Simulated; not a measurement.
# Charge state +1 of Cs_Ca in CaO (Fm-3m)

Aim: the structure, spin and electronic states of Cs_Ca in CaO (Fm-3m) with charge +1. The model is a cell of 54 host atoms with 1 Ca taken out and 1 Cs put in.

Program: an electronic-structure code. Level of theory: plane-wave PAW DFT, r2SCAN; relaxation and single points of a defect supercell at fixed charge in a uniform background. Results are calculated unless marked as measured.

## (1) The starting structure

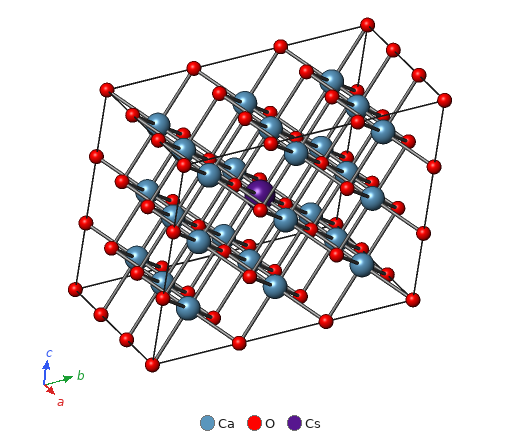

The cell as given, slightly off an axis (calcium blue, oxygen red, caesium purple). Bonds to atoms that aren't drawn are left out. Some periodic images of atoms are drawn too.

The cell holds 54 atoms: 26 Ca, 27 O and 1 Cs. Cell: a = 10.173 Å, b = 10.173 Å, c = 10.173 Å, α = 60.0°, β = 60.0°, γ = 60.0°. It derives from CaO (space group Fm-3m). Nearest the centre at fractional (0.667, 0.667, 0.333): Cs51 at 0.00 Å, O28 at 2.40 Å, O44 at 2.40 Å, O32 at 2.40 Å, O34 at 2.40 Å, O46 at 2.40 Å, O50 at 2.40 Å, Ca21 at 3.39 Å. The cell carries charge +1.

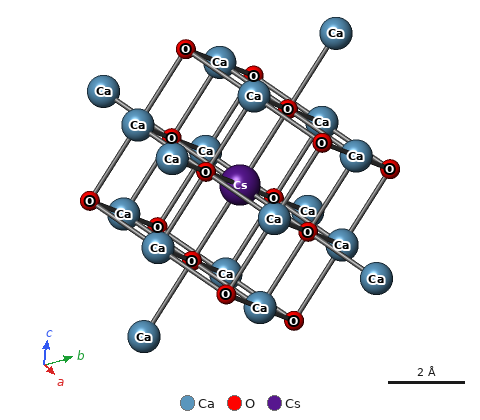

The atoms within 5 Å of the centre.

The host's dielectric constants go in as inputs: 3.85 for the electrons alone, 16.67 with the ions, computed on the host (DFPT, PBEsol, on the r2SCAN cell), and a cell off the functional's own equilibrium shifts the ionic part.

The cell's shortest repeat is 10.2 Å.

Spin is on, and the cell's moment is fixed at 2 μB.

## (2) Relaxation, r2SCAN

Each atom starts 0.05 Å or so off its site in a random direction: a symmetric start keeps its symmetry, and would miss off-centre moves and Jahn–Teller distortions. Forces are taken at one point at (¼, ¼, ¼). The cell holds 1 electron fewer than the neutral one, with a uniform background that keeps it neutral on the whole. The moment is locked at 2 μB to get this spin state; other moments, where tried, are runs of their own.

File qp1_M2.relax/input.yaml:

```yaml
crystal:
  lattice:
    - [0.0, 7.19307716, 7.19307716]
    - [7.19307716, 0.0, 7.19307716]
    - [7.19307716, 7.19307716, 0.0]
  atoms:
    - { symbol: Ca, position: [0.0, 0.0, 0.0] }
    - { symbol: O, position: [0.16666667, 0.16666667, 0.16666667] }
    - { symbol: Ca, position: [0.0, 0.0, 0.33333333] }
    - { symbol: O, position: [0.16666667, 0.16666667, 0.5] }
    - { symbol: Ca, position: [0.0, 0.0, 0.66666667] }
    - { symbol: O, position: [0.16666667, 0.16666667, 0.83333333] }
    - { symbol: Ca, position: [0.0, 0.33333333, 0.0] }
    - { symbol: O, position: [0.16666667, 0.5, 0.16666667] }
    - { symbol: Ca, position: [0.0, 0.33333333, 0.33333333] }
    - { symbol: O, position: [0.16666667, 0.5, 0.5] }
    - { symbol: Ca, position: [0.0, 0.33333333, 0.66666667] }
    - { symbol: O, position: [0.16666667, 0.5, 0.83333333] }
    - { symbol: Ca, position: [0.0, 0.66666667, 0.0] }
    - { symbol: O, position: [0.16666667, 0.83333333, 0.16666667] }
    - { symbol: Ca, position: [0.0, 0.66666667, 0.33333333] }
    - { symbol: O, position: [0.16666667, 0.83333333, 0.5] }
    - { symbol: Ca, position: [0.0, 0.66666667, 0.66666667] }
    - { symbol: O, position: [0.16666667, 0.83333333, 0.83333333] }
    - { symbol: Ca, position: [0.33333333, 0.0, 0.0] }
    - { symbol: O, position: [0.5, 0.16666667, 0.16666667] }
    - { symbol: Ca, position: [0.33333333, 0.0, 0.33333333] }
    - { symbol: O, position: [0.5, 0.16666667, 0.5] }
    - { symbol: Ca, position: [0.33333333, 0.0, 0.66666667] }
    - { symbol: O, position: [0.5, 0.16666667, 0.83333333] }
    - { symbol: Ca, position: [0.33333333, 0.33333333, 0.0] }
    - { symbol: O, position: [0.5, 0.5, 0.16666667] }
    - { symbol: Ca, position: [0.33333333, 0.33333333, 0.33333333] }
    - { symbol: O, position: [0.5, 0.5, 0.5] }
    - { symbol: Ca, position: [0.33333333, 0.33333333, 0.66666667] }
    - { symbol: O, position: [0.5, 0.5, 0.83333333] }
    - { symbol: Ca, position: [0.33333333, 0.66666667, 0.0] }
    - { symbol: O, position: [0.5, 0.83333333, 0.16666667] }
    - { symbol: Ca, position: [0.33333333, 0.66666667, 0.33333333] }
    - { symbol: O, position: [0.5, 0.83333333, 0.5] }
    - { symbol: Ca, position: [0.33333333, 0.66666667, 0.66666667] }
    - { symbol: O, position: [0.5, 0.83333333, 0.83333333] }
    - { symbol: Ca, position: [0.66666667, 0.0, 0.0] }
    - { symbol: O, position: [0.83333333, 0.16666667, 0.16666667] }
    - { symbol: Ca, position: [0.66666667, 0.0, 0.33333333] }
    - { symbol: O, position: [0.83333333, 0.16666667, 0.5] }
    - { symbol: Ca, position: [0.66666667, 0.0, 0.66666667] }
    - { symbol: O, position: [0.83333333, 0.16666667, 0.83333333] }
    - { symbol: Ca, position: [0.66666667, 0.33333333, 0.0] }
    - { symbol: O, position: [0.83333333, 0.5, 0.16666667] }
    - { symbol: Ca, position: [0.66666667, 0.33333333, 0.33333333] }
    - { symbol: O, position: [0.83333333, 0.5, 0.5] }
    - { symbol: Ca, position: [0.66666667, 0.33333333, 0.66666667] }
    - { symbol: O, position: [0.83333333, 0.5, 0.83333333] }
    - { symbol: Ca, position: [0.66666667, 0.66666667, 0.0] }
    - { symbol: O, position: [0.83333333, 0.83333333, 0.16666667] }
    - { symbol: Cs, position: [0.66666667, 0.66666667, 0.33333333] }
    - { symbol: O, position: [0.83333333, 0.83333333, 0.5] }
    - { symbol: Ca, position: [0.66666667, 0.66666667, 0.66666667] }
    - { symbol: O, position: [0.83333333, 0.83333333, 0.83333333] }
  host:
    repeats: [3, 3, 3]
    atoms:
      - { symbol: Ca, position: [0.0, 0.0, 0.0] }
      - { symbol: O, position: [0.5, 0.5, 0.5] }
total_charge: 1
basis:
  ecutwfc: 500
  xc_grid: 2
hamiltonian:
  xc: r2scan
  pseudopotentials: { kind: paw, paw: { folder: soft_1 } }
kpoints:
  mp_grid: { grid: [1, 1, 1], shift: [0.25, 0.25, 0.25] }
magnetization:
  spin_polarized: true
  initial_magnetization: 2
  spin_locking: { lock_magnetization: hard }
scf:
  occupations: { method: fixed }
  max_iter: 100
output:
  forces: true
  charged_corrections:
    epsilon: 3.85
    static_epsilon: 16.67
    defect_position: [0.666667, 0.666667, 0.333333]
relax:
  f_tol: 0.02
  max_steps: 80
  random_displacement: { amplitude: 0.05, seed: 9326 }
checkpoint:
  write: "../qp1_M2.relax.run"
  compress: false
  write_wavefunctions: true
  write_every: 100000
```

Launch:

```
dft run input.yaml --threads 4 --pin off --max-ram 15073MiB --backend cpu --events-out ev --progress --plain --runs-dir out
```

Numbers of over 12 decimals in the logs are rounded to 6 here.

What it wrote:

```text
[... repeated set-up lines and file paths are left out, and long positions are rounded to six places ...]
Warning: This run holds its total moment fixed (magnetization.spin_locking.lock_magnetization: hard) and mixes its density by anderson or broyden (scf.mixing.algorithm, typed or taken by auto). [...]
Engine: dft, aarch64-unknown-linux-gnu
Pseudopotentials: kind: paw
Pseudopotential: Ca, paw, valence charge 10, recommended cutoff 500 eV (meta_gga), soft_1/Ca.paw
Pseudopotential: O, paw, valence charge 6, recommended cutoff 500 eV (meta_gga), soft_1/O.paw
Pseudopotential: Cs, paw, valence charge 9, recommended cutoff 500 eV (meta_gga), soft_1/Cs.paw
Functional definition: r2SCAN
  parameter k0 = 0.174
  parameter k1 = 0.065
  parameter a1 = 4.9479
  exchange = r2scan_x(k0 = k0, k1 = k1, a1 = a1)
  correlation = r2scan_c
Crystal: 54 atoms, lattice volume = 744.345 Å³
Basis set: ecut = 500 eV, 18883 PW (Γ), exchange–correlation on 150×150×150 points (8 copies of the dense FFT grid, shifted against one another)
Bands: 270, of which v1, the nominal top of the filled ones, is band 215 counted from 1 (214 counted from 0)
Symmetry: 1 space group operations
k-points: 1
Non-local potential: Ca, projectors of the file, l = 0: 3, l = 1: 2, l = 2: 2
Non-local potential: O, projectors of the file, l = 0: 2, l = 1: 2, l = 2: 1
Non-local potential: Cs, projectors of the file, l = 0: 3, l = 1: 2, l = 2: 2, l = 3: 2
PAW form: soft (Blöchl's): semilocal exchange-correlation on the pseudo side does not see the compensation charge
PAW frozen core: Ca, regenerated for the run's functional (the file was generated under x = pbe(κ = 0.804, μ = 0.219515), c = pbe(β = 0.066725))
PAW frozen core: O, regenerated for the run's functional (the file was generated under x = pbe(κ = 0.804, μ = 0.219515), c = pbe(β = 0.066725))
PAW frozen core: Cs, regenerated for the run's functional (the file was generated under x = pbe(κ = 0.804, μ = 0.219515), c = pbe(β = 0.066725))
PAW one-centre angular grid: Ca, 302 points (default); XC on 160 Gauss nodes
PAW one-centre angular grid: O, 302 points (default); XC on 160 Gauss nodes
PAW one-centre angular grid: Cs, 302 points (default); XC on 160 Gauss nodes
Initial density: superposition of atomic densities (chi_scale 0.1, normalization cell, long waves kept (reshape's long-wave potential 0.02 eV rms))
Starting moments: Σ|m| = 2 μB on 54 of 54 sites
Initial wavefunctions: pseudopotential atomic-orbital guess
Functional: x = r2scan, c = r2scan; τ floored in thin density (d = 2e-4 eV/Å³)
SCF iter   1: F=—  HF=-68506.876702 eV  |F-HF|=—  |Δ(HF+E_count)|=         —  Δρ=4.60e-2 (↑4.09e-2 ↓4.60e-2)  dr2=4.78e1  dr2_τ=3.34e-1  dr2_m=6.06e-1  M=2.000 μB ∫|m|=2.158 μB  β_m=1.20  ethr=3.10e-3  ⟨swp⟩=5.0  Hψ=1662  notcnv=0  defer=108
preconditioner: auto → Resta (q_TF=auto, 2.490 Å⁻¹)  ε∞=3.1  [insulator: Δε(μ)=0.088 eV  Ē_g=18.282 eV  n_scr=180 (ndim 8)  ℏωp=26.5 eV  f_vac=0.000  ε∞_Penn≈3.1]
spin=Collinear: Resta preconditioning applied to the charge; magnetization (m = ρ↑ − ρ↓) channel mixes plain (no charge-response kernel on spin).
SCF iter   2: F=—  HF=-68502.174118 eV  |F-HF|=—  |Δ(HF+E_count)|=    4.70e0  Δρ=1.96e-2 (↑1.96e-2 ↓1.94e-2)  dr2=1.19e1  dr2_τ=1.96e-1  dr2_m=5.97e-3  M=2.000 μB ∫|m|=2.270 μB  β_m=1.20  ethr=3.10e-3  ⟨swp⟩=4.0  Hψ=924  notcnv=0  defer=108  κ⁻¹=1.0e0(r=1)
SCF iter   3: F=—  HF=-68501.885336 eV  |F-HF|=—  |Δ(HF+E_count)|=   2.89e-1  Δρ=2.20e-2 (↑1.20e-2 ↓2.20e-2)  dr2=7.71e0  dr2_τ=1.15e-1  dr2_m=6.03e-1  M=2.000 μB ∫|m|=2.352 μB  β_m=1.20  ethr=2.76e-3  ⟨swp⟩=3.0  Hψ=870  notcnv=0  defer=108  κ⁻¹=1.9e-1(r=2)
SCF iter   4: F=—  HF=-68502.207419 eV  |F-HF|=—  |Δ(HF+E_count)|=   3.22e-1  Δρ=1.36e-2 (↑1.04e-2 ↓1.36e-2)  dr2=4.61e0  dr2_τ=4.31e-2  dr2_m=8.23e-2  M=2.000 μB ∫|m|=2.308 μB  β_m=1.20  ethr=1.79e-3  ⟨swp⟩=3.0  Hψ=689  notcnv=0  defer=106  κ⁻¹=2.1e-2(r=3)
SCF iter   5: F=—  HF=-68503.111405 eV  |F-HF|=—  |Δ(HF+E_count)|=   9.04e-1  Δρ=2.50e-2 (↑5.92e-3 ↓2.50e-2)  dr2=5.83e0  dr2_τ=1.45e-1  dr2_m=1.05e0  M=2.000 μB ∫|m|=2.423 μB  β_m=1.20  ethr=1.07e-3  ⟨swp⟩=3.0  Hψ=904  notcnv=0  defer=105  κ⁻¹=3.7e-3(r=4)
SCF iter   6: F=—  HF=-68503.021944 eV  |F-HF|=—  |Δ(HF+E_count)|=   8.95e-2  Δρ=1.50e-2 (↑3.27e-3 ↓1.50e-2)  dr2=2.13e0  dr2_τ=4.05e-2  dr2_m=3.76e-1  M=2.000 μB ∫|m|=2.325 μB  β_m=1.20  ethr=1.07e-3  ⟨swp⟩=2.0  Hψ=778  notcnv=0  defer=104  κ⁻¹=2.5e-3(r=5)
SCF iter   7: F=—  HF=-68503.002788 eV  |F-HF|=—  |Δ(HF+E_count)|=   1.92e-2  Δρ=1.08e-2 (↑2.25e-3 ↓1.08e-2)  dr2=1.08e0  dr2_τ=2.12e-2  dr2_m=2.01e-1  M=2.000 μB ∫|m|=2.298 μB  β_m=1.20  ethr=4.95e-4  ⟨swp⟩=2.0  Hψ=702  notcnv=0  defer=105  κ⁻¹=2.2e-3(r=6)
SCF iter   8: F=—  HF=-68503.035692 eV  |F-HF|=—  |Δ(HF+E_count)|=   3.29e-2  Δρ=7.11e-3 (↑1.62e-3 ↓7.11e-3)  dr2=4.82e-1  dr2_τ=8.17e-3  dr2_m=7.94e-2  M=2.000 μB ∫|m|=2.274 μB  β_m=1.20  ethr=2.52e-4  ⟨swp⟩=2.0  Hψ=557  notcnv=0  defer=106  κ⁻¹=1.8e-3(r=7)
SCF iter   9: F=—  HF=-68503.036357 eV  |F-HF|=—  |Δ(HF+E_count)|=   6.65e-4  Δρ=5.84e-3 (↑1.55e-3 ↓5.84e-3)  dr2=3.48e-1  dr2_τ=5.43e-3  dr2_m=4.87e-2  M=2.000 μB ∫|m|=2.274 μB  β_m=1.20  ethr=1.12e-4  ⟨swp⟩=1.0  Hψ=444  notcnv=0  defer=103  κ⁻¹=3.6e-5(r=8)
SCF iter  10: F=—  HF=-68503.044482 eV  |F-HF|=—  |Δ(HF+E_count)|=   8.13e-3  Δρ=7.36e-3 (↑1.53e-3 ↓7.36e-3)  dr2=5.36e-1  dr2_τ=8.88e-3  dr2_m=8.20e-2  M=2.000 μB ∫|m|=2.278 μB  β_m=1.20  ethr=8.09e-5  ⟨swp⟩=1.5  Hψ=508  notcnv=0  defer=102  κ⁻¹=3.1e-5(r=8)
SCF iter  11: F=—  HF=-68503.033441 eV  |F-HF|=—  |Δ(HF+E_count)|=   1.10e-2  Δρ=1.50e-3 (↑1.36e-3 ↓1.50e-3)  dr2=3.48e-2  dr2_τ=6.13e-4  dr2_m=1.37e-3  M=2.000 μB ∫|m|=2.280 μB  β_m=1.20  ethr=8.09e-5  ⟨swp⟩=2.0  Hψ=789  notcnv=0  defer=106  κ⁻¹=3.3e-5(r=8)
SCF iter  12: F=—  HF=-68503.036221 eV  |F-HF|=—  |Δ(HF+E_count)|=   2.78e-3  Δρ=6.10e-4 (↑5.58e-4 ↓6.10e-4)  dr2=5.70e-3  dr2_τ=1.05e-4  dr2_m=3.41e-4  M=2.000 μB ∫|m|=2.278 μB  β_m=1.20  ethr=8.10e-6  ⟨swp⟩=2.0  Hψ=889  notcnv=0  defer=106  κ⁻¹=2.3e-5(r=8)
SCF iter  13: F=—  HF=-68503.038866 eV  |F-HF|=—  |Δ(HF+E_count)|=   2.64e-3  Δρ=9.50e-4 (↑1.64e-4 ↓9.50e-4)  dr2=8.41e-3  dr2_τ=1.56e-4  dr2_m=1.46e-3  M=2.000 μB ∫|m|=2.277 μB  β_m=1.20  ethr=1.33e-6  ⟨swp⟩=2.0  Hψ=877  notcnv=0  defer=106  κ⁻¹=3.2e-5(r=8)
SCF iter  14: F=—  HF=-68503.038933 eV  |F-HF|=—  |Δ(HF+E_count)|=   6.71e-5  Δρ=2.22e-4 (↑1.13e-4 ↓2.22e-4)  dr2=5.07e-4  dr2_τ=1.18e-5  dr2_m=5.78e-5  M=2.000 μB ∫|m|=2.277 μB  β_m=1.20  ethr=1.33e-6  ⟨swp⟩=1.5  Hψ=446  notcnv=0  defer=106  κ⁻¹=8.6e-6(r=8)
[...]
SCF iter  11: F=—  HF=-68504.866344 eV  |F-HF|=—  |Δ(HF+E_count)|=   1.43e-3  Δρ=1.76e-5 (↑6.52e-6 ↓1.76e-5)  dr2=2.90e-6  dr2_τ=6.07e-8  dr2_m=4.24e-7  M=2.000 μB ∫|m|=2.336 μB  β_m=1.20  ethr=5.61e-9  ⟨swp⟩=2.0  Hψ=527  notcnv=0  defer=96  κ⁻¹=1.4e-6(r=8)
SCF iter  12: F=—  HF=-68504.866345 eV  |F-HF|=—  |Δ(HF+E_count)|=   2.01e-7  Δρ=1.83e-5 (↑4.09e-6 ↓1.83e-5)  dr2=3.25e-6  dr2_τ=5.94e-8  dr2_m=5.05e-7  M=2.000 μB ∫|m|=2.336 μB  β_m=1.20  ethr=6.75e-10  ⟨swp⟩=1.5  Hψ=541  notcnv=0  defer=96  κ⁻¹=1.9e-6(r=8)
SCF iter  13: F=—  HF=-68504.866345 eV  |F-HF|=—  |Δ(HF+E_count)|=   2.45e-8  Δρ=3.47e-6 (↑2.90e-6 ↓3.47e-6)  dr2=1.39e-7  dr2_τ=4.68e-9  dr2_m=8.86e-9  M=2.000 μB ∫|m|=2.336 μB  β_m=1.20  ethr=6.75e-10  ⟨swp⟩=1.5  Hψ=540  notcnv=0  defer=96  κ⁻¹=9.7e-7(r=8)
SCF iter  14: F=—  HF=-68504.866345 eV  |F-HF|=—  |Δ(HF+E_count)|=   4.66e-8  Δρ=3.99e-6 (↑1.73e-6 ↓3.99e-6)  dr2=1.61e-7  dr2_τ=3.10e-9  dr2_m=1.98e-8  M=2.000 μB ∫|m|=2.336 μB  β_m=1.20  ethr=2.33e-11  ⟨swp⟩=3.0  Hψ=1198  notcnv=0  κ⁻¹=1.8e-6(r=8)
SCF iter  15: F=—  HF=-68504.866345 eV  |F-HF|=—  |Δ(HF+E_count)|=   2.35e-8  Δρ=1.57e-6 (↑4.77e-7 ↓1.57e-6)  dr2=2.84e-8  dr2_τ=5.11e-10  dr2_m=3.64e-9  M=2.000 μB ∫|m|=2.336 μB  β_m=1.20  ethr=2.33e-11  ⟨swp⟩=1.5  Hψ=1291  notcnv=0  κ⁻¹=2.2e-7(r=8)
SCF iter  16: F=—  HF=-68504.866345 eV  |F-HF|=—  |Δ(HF+E_count)|=   1.15e-9  Δρ=1.53e-6 (↑2.42e-7 ↓1.53e-6)  dr2=2.37e-8  dr2_τ=4.27e-10  dr2_m=3.90e-9  M=2.000 μB ∫|m|=2.336 μB  β_m=1.20  ethr=6.61e-12  ⟨swp⟩=2.0  Hψ=926  notcnv=0  κ⁻¹=7.7e-7(r=8)
SCF iter  17: F=-68504.866345 eV  HF=-68504.866345 eV  |F-HF|=3.09e-9  |Δ(HF+E_count)|=  1.02e-10  Δρ=6.41e-7 (↑1.42e-7 ↓6.41e-7)  dr2=4.54e-9  dr2_τ=8.17e-11  dr2_m=6.54e-10  M=2.000 μB ∫|m|=2.336 μB  ethr=5.52e-12  ⟨swp⟩=2.0  Hψ=945  notcnv=0
SCF 6 converged in 17 iterations: F = -68504.866345 eV  dr2 = 4.54e-9
relax step   6: F+E_penalty+E_count = -68504.86634461 eV  Δ(F+E_penalty+E_count) = -2.839e-3 eV  max|allowed force component| = 1.746e-2 eV/Å  Δτ_max = 0.0166 Å  (17 SCF iters, accepted)
NSCF: frozen V_eff on 1 k-points
the band table was solved once a step of the walk had ended and its energy, with any forces and stress, was formed, with the checks that follow a solve (2474 applications of the Hamiltonian). They found nothing against the state; [...]
iter 1 solved again at ethr=1.00e-12 eV; its pass at ethr=3.10e-3 eV (dr2=4.31e-9 eV) is discarded
SCF iter   1: F=—  HF=-68504.866345 eV  |F-HF|=—  |Δ(HF+E_count)|=         —  Δρ=6.42e-7 (↑1.41e-7 ↓6.42e-7)  dr2=4.53e-9  dr2_τ=8.20e-11  dr2_m=6.60e-10  M=2.000 μB ∫|m|=2.336 μB  β_m=1.20  ethr=1.00e-12  ⟨swp⟩=2.0  Hψ=1931  notcnv=0
SCF iter   2: F=-68504.866345 eV  HF=-68504.866345 eV  |F-HF|=2.91e-10  |Δ(HF+E_count)|=  4.07e-10  Δρ=2.43e-7 (↑1.88e-7 ↓2.43e-7)  dr2=3.37e-10  dr2_τ=3.98e-11  dr2_m=2.10e-10  M=2.000 μB ∫|m|=2.336 μB  ethr=1.00e-12  ⟨swp⟩=2.0  Hψ=926  notcnv=0
SCF 7 converged in 2 iterations: F = -68504.866345 eV  dr2 = 3.37e-10
NSCF: frozen V_eff on 1 k-points
the band table was solved once a step of the walk had ended and its energy, with any forces and stress, was formed, with the checks that follow a solve (1786 applications of the Hamiltonian). They found nothing against the state; [...]
SCF converged after 2 iterations
Stability not checked: this state was not tested for a lower state beside it, because the mixer in use, unlike msr1, does not test its closes by its own steps (another_mixer; see scf.mixing.algorithm and scf.lower_state_search)
Magnetization: 2.0000 μB (216.0000 up, 214.0000 down)
Absolute magnetization: 2.3367 μB (∫|ρ↑−ρ↓|, with the PAW one-centre terms)
Spin contamination: 0.0130 ħ² per cell (⟨S²⟩ above its minimum at these occupations)
Per-site moments (μB) at R_I (Å): [(0.00539365, 0.925295), (0.00767235, 0.974412), (-0.000125036, 0.988537), [... 51 left out ...]
Free energy (F): -68504.866345 eV
Harris-Foulkes:  -68504.866345 eV  (|F-HF|=2.91e-10)
Internal energy: -68504.866345 eV  (E = F + TS)
E sigma→0 (E₀):  -68504.866345 eV
Fermi energy:    7.937530 (↑ 7.511767, ↓ 7.937530) eV
--- Per-component energies (eV) ---
  E_band       = -2861.368679
  E_kinetic    = 11409.910880
  E_local      = -23573.713877  (includes V_loc(G=0)·N_el)
  E_nonlocal   = 3748.936082
  E_hartree    = 7884.401679
  E_xc         = -5439.980204
  E_vxc        = -7657.728151  (∫ρ·V_xc dr)
  E_paw        = -32180.530468  (= ΣΔE_a)
  E_vpaw       = -3025.525436  (= ΣTr[D̂ρ^β])
  E_aug_tail   = 0.007182  (compensation charges beyond the density's cutoff)
  E_vtau       = 467.941275  (kinetic-family band-sum trace: ∫τ·v_τ [+ j·A + Jᵃ·Aᵃ] dr)
  E_ewald      = -30347.347784
  E_core_change = -6.549834  (= ΣΔE_core)
  E_smearing   = -0.000000  (= −TS)
  E_closure    = -0.000000  (closes the sum)
  E_deformation_potential = 19.574145  (in the stress; not in F)
  Σ components = -68504.866345   (vs F -68504.866345, Δ=0.00e0)
--- Forces (eV/Å), atoms counted from 1 ---
  atom   1  Ca     0.00109778     0.00059468     0.00451932
  atom   2  O     -0.00440779     0.00236553    -0.00291849
  [... 25 atoms left out ...]
  atom  28  O     -0.00835821    -0.01152259     0.01020662
  [... 3 atoms left out ...]
  atom  32  O     -0.00160895     0.00549365    -0.00998585
  atom  33  Ca    -0.00168698    -0.00335117    -0.00471018
  atom  34  O      0.00554830     0.01159610     0.01769807
  atom  35  Ca     0.00331499     0.00153334    -0.00463256
  [... 8 atoms left out ...]
  atom  44  O      0.00389811    -0.00729909    -0.00402977
  atom  45  Ca     0.00309602     0.00026254     0.00269205
  atom  46  O      0.00764784    -0.00532606     0.01066921
  [... 3 atoms left out ...]
  atom  50  O      0.01437991     0.01426319    -0.00361771
  atom  51  Cs     0.00129772     0.00068046    -0.00376244
  [... 3 atoms left out ...]
  max |Σ_I F_I| component: 2.13e-2 eV/Å
--- Charged-cell corrections in eV (Makov–Payne, q = +1.000 e, ε = 16.670) ---
  F (periodic)     = -68504.866345  (uncorrected; the corrections below are reported, never added to it)
  E_corr1          = +0.137647  (monopole, q²α_M/2εL)
  F Makov-Payne    = -68504.728697  (F + E_corr1; no measured alignment; for a localised charge, not one spread in a band: unchecked)
  no potential alignment in this run, which stands beside a crystal: run the host's input off dft write-host-input, and read the two finished runs by dft place-levels (neither reads a slab, a wire or a sheet, whose cell leaves a vacuum)
--- Band table (eV) ---
  k-point 0 ↑: bands = ["-31.4018", "-31.3725", "-31.3701", "-31.3684", [... 262 left out ...] "16.1028", "16.1050", "16.1523", "16.1525"]
  k-point 0 ↓: bands = ["-31.4054", "-31.3765", "-31.3740", "-31.3723", [... 262 left out ...] "16.1175", "16.1203", "16.1642", "16.1646"]
--- Relaxed structure (6 steps of the walk, 5 accepted, 0 SCFs on fresh bases) ---
  F+E_penalty+E_count = -68504.86634461 eV   max|allowed force component| = 1.746e-2 eV/Å
  atoms:
    - { symbol: Ca, position: [0.003521, 0.002376, -0.002662] }
    - { symbol: O, position: [0.166919, 0.166388, 0.166574] }
    [... 25 atoms left out ...]
    - { symbol: O, position: [0.487158, 0.485833, 0.516379] }
    [... 3 atoms left out ...]
    - { symbol: O, position: [0.487342, 0.849281, 0.152779] }
    - { symbol: Ca, position: [0.329593, 0.666671, 0.333641] }
    - { symbol: O, position: [0.484890, 0.845781, 0.512819] }
    - { symbol: Ca, position: [0.328927, 0.665942, 0.671670] }
    [... 8 atoms left out ...]
    - { symbol: O, position: [0.849720, 0.486488, 0.153550] }
    - { symbol: Ca, position: [0.667417, 0.328258, 0.333966] }
    - { symbol: O, position: [0.847397, 0.483337, 0.513525] }
    [... 3 atoms left out ...]
    - { symbol: O, position: [0.847461, 0.846621, 0.150042] }
    - { symbol: Cs, position: [0.667385, 0.666190, 0.333093] }
    [... 3 atoms left out ...]
```

The job ended after 5 min (4 threads of Arm Neoverse V2, shared host; peak memory 3.2 GiB).

(Part 1 of 2 ends here.)

[Logs are printed without paths, hosts, clocks, repeated set-up lines and the standing remarks that a program may print on its own settings, such as how far it seeks lower states.]

[Hosts, paths, dates, database ids (printed as entryN), source tags and the programs' standing remarks are cut or masked in the printed files.]

[A defect's name tells the site on which it was built; relaxed atoms can leave that site.]

[For some hosts the program warned that the k-mesh of the response run may be too coarse for force constants and the static dielectric constant; such warnings are not shown here.]
